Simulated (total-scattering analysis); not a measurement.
# S(Q) of amorphous CdTe

Amorphous CdTe at 300 K, in a periodic box of 600 atoms; classical molecular dynamics, Stillinger-Weber II-VI potential (Zhou et al., Phys. Rev. B 88, 085309 (2013)). The density is 5.64 g/cm³. All curves are averages over 8.0 ps. How it was made: 600 atoms placed at random at 6.23 g/cm³, melted at 2600 K for 8 ps, cooled at 50 K/ps. So fast a quench leaves no time for crystals.

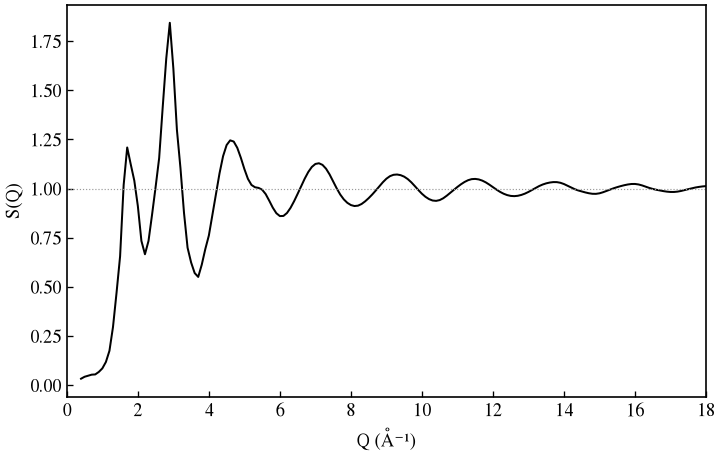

The highest peak, about 1.8, stands at 2.90 Å⁻¹. The curve is the one for X-rays. A smaller peak comes before it, at 1.7 Å⁻¹. Further peaks follow at 4.6 and 7.1 Å⁻¹, lower and lower as S(Q) settles to 1. Beyond 6 Å⁻¹ the maxima of the curve follow one another every 2.22 Å⁻¹ or so. Such a ripple comes from one sharp distance of about 2π/2.22 = 2.8 Å: the nearest Cd–Te pairs, 2.85 Å apart.

Values given without a source come from calculations.

Cost of the run (LAMMPS, dynamics of 78784 steps in all, CdTe, 600 atoms): 1.8 min of wall time on 1 thread of Arm Neoverse V1, shared host.
